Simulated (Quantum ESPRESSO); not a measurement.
# Al: phonon dispersion

Al (space group Fm3̄m, No. 225), a = 4.012 Å. The plot shows phonons computed with PBEsol in Quantum ESPRESSO by density-functional perturbation theory on 4 × 4 × 4 wavevectors (a plane-wave cutoff of 544 eV and 16 × 16 × 16 k-points).

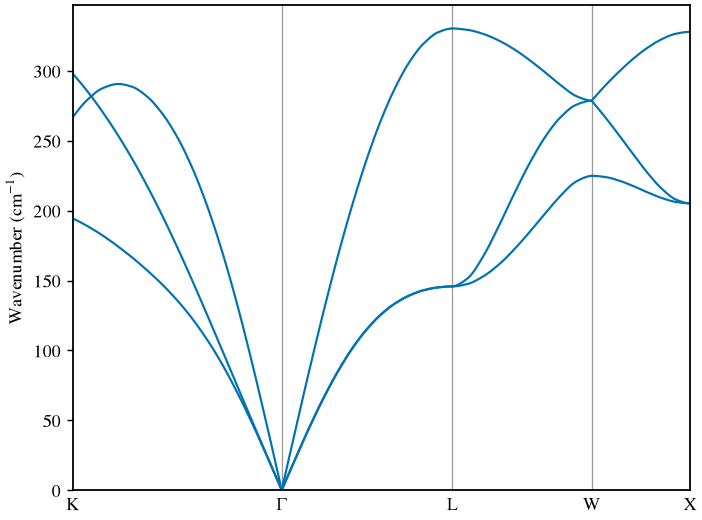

The highest frequency on these lines is 330 cm⁻¹, at L. The slopes of the acoustic branches next to Γ give speeds of sound towards K of 3.9 km/s for the two transverse waves and 7.4 km/s for the longitudinal one. Along Γ–L, for example, the two lowest branches coincide: they are the transverse acoustic pair, which reaches 146 cm⁻¹ at L.

```
point  frequencies (cm⁻¹)
    K       194, 267, 298
    Γ            0.0 (3×)
    L       146 (2×), 330
    W       225, 279 (2×)
    X       205 (2×), 328
```

Wall times in the study that this comes from, which may hold more runs than are used here (PBEsol, Al, 1 atom, cutoff 544.2 eV), all on 8 MPI ranks of Arm Neoverse N1, shared host:

| program | run | k-mesh | q-mesh | wall time |
| --- | --- | --- | --- | --- |
| Quantum ESPRESSO's pw.x | SCF | 16×16×16 | – | 2.4 s |
| Quantum ESPRESSO's ph.x | phonons by linear response | 16×16×16 | 4×4×4 | 3.8 min |
| Quantum ESPRESSO's epw.x | Wannier functions and couplings on the coarse meshes | 12×12×12 | 4×4×4 | 7.5 min |

Each time is that of one step. Some steps read the files of earlier runs, which need not all be listed here.

[This study's Quantum ESPRESSO runs used version 7.5.]
